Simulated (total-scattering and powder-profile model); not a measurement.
# Rb₂Hg₇: the same G(r) from short and from long data

Rb₂Hg₇ in the trigonal space group P3̄m1; a = 7.084 Å and c = 6.580 Å (computed by DFT). G(r) was computed from the structure for X-rays, with the data cut at Q = 8, 12 and 18 Å⁻¹.

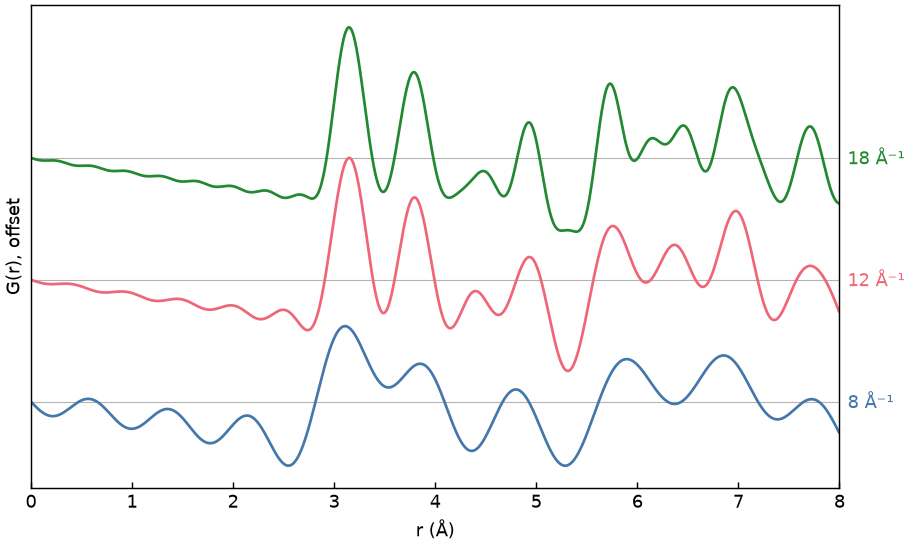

Two distances can be told apart only if they differ by about π/Q_max, which is 0.39 Å at 8 Å⁻¹ and 0.17 Å at 18 Å⁻¹. Thermal motion sets another limit: the pairs at the first distance alone give a peak about 0.27 Å wide, however far the data go. The cut also leaves ripples around every peak, with a period of about 2π/Q_max, 0.79 Å in the lowest curve. They are no distances, though they look like small peaks. Whether Rb₂Hg₇ takes this structure at room conditions isn't tested here.
